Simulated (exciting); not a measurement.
# X-ray absorption near the As K edge of AlAs, electron and core hole interacting

AlAs (space group P6₃mc, No. 186), with a = 4.002 Å and c = 6.578 Å. The absorbing As atom has four Al at 2.45 Å as nearest neighbours. The As K edge comes from the Bethe–Salpeter equation on LDA bands in exciting, an all-electron program, with 32 empty bands on 4 × 4 × 2 k-points and a Lorentzian half width of 1.07 eV. The curves differ in how much of the interaction between the excited electron and the core hole they keep.

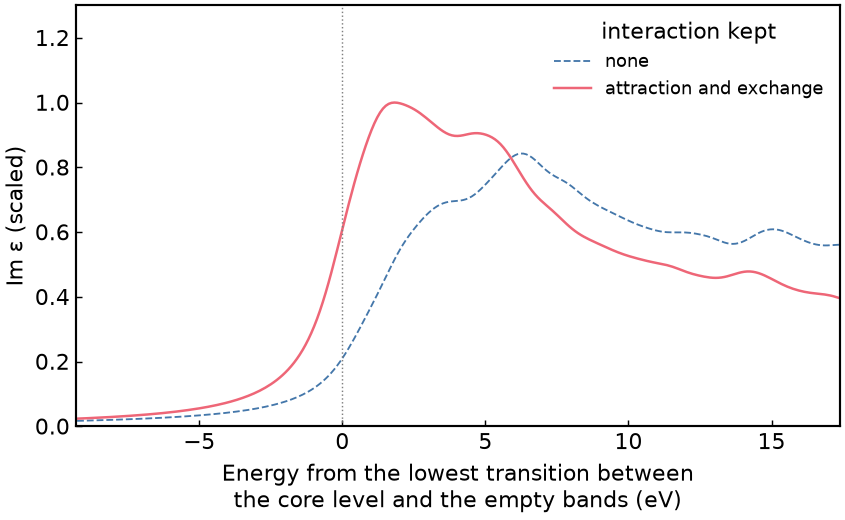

In the range drawn the curve without any interaction is highest at 6.3 eV, the one with the full interaction at 1.8 eV. Of the absorption drawn, the part below 3 eV rises from 16 to 31 %: the attraction between the electron and the hole moves weight down. The first bright line lies 0.3 eV below the plot's zero, too little on such a mesh to tell whether the core hole binds the electron. On 32 k-points such energies aren't converged. Fine structure above the first lines is partly a ripple of the mesh. Absolute edge energies aren't given, since Kohn–Sham levels miss them by far. This is not the usual form of AlAs, which has the space group F4̄3m.

Unless a measurement is named, the values are calculated.

What the underlying runs cost (exciting, LDA, LAPW, AlAs, 4 atoms), on shared hosts:

| run | k-mesh | empty bands | hardware | wall time |
| --- | --- | --- | --- | --- |
| SCF | 5×5×2 | – | 4 MPI ranks of Intel Xeon 6975P-C (Granite Rapids) | 22 s |
| core-level BSE | 4×4×2 | 32 | 4 MPI ranks of Intel Xeon 6975P-C (Granite Rapids) | 9.9 min |
| independent-particle core spectrum, from stored matrix elements | 4×4×2 | 32 | 4 threads of Intel Xeon 6975P-C (Granite Rapids) | 1.5 s |

Each time is that of one step. Some steps read the files of earlier runs, which need not all be listed here.
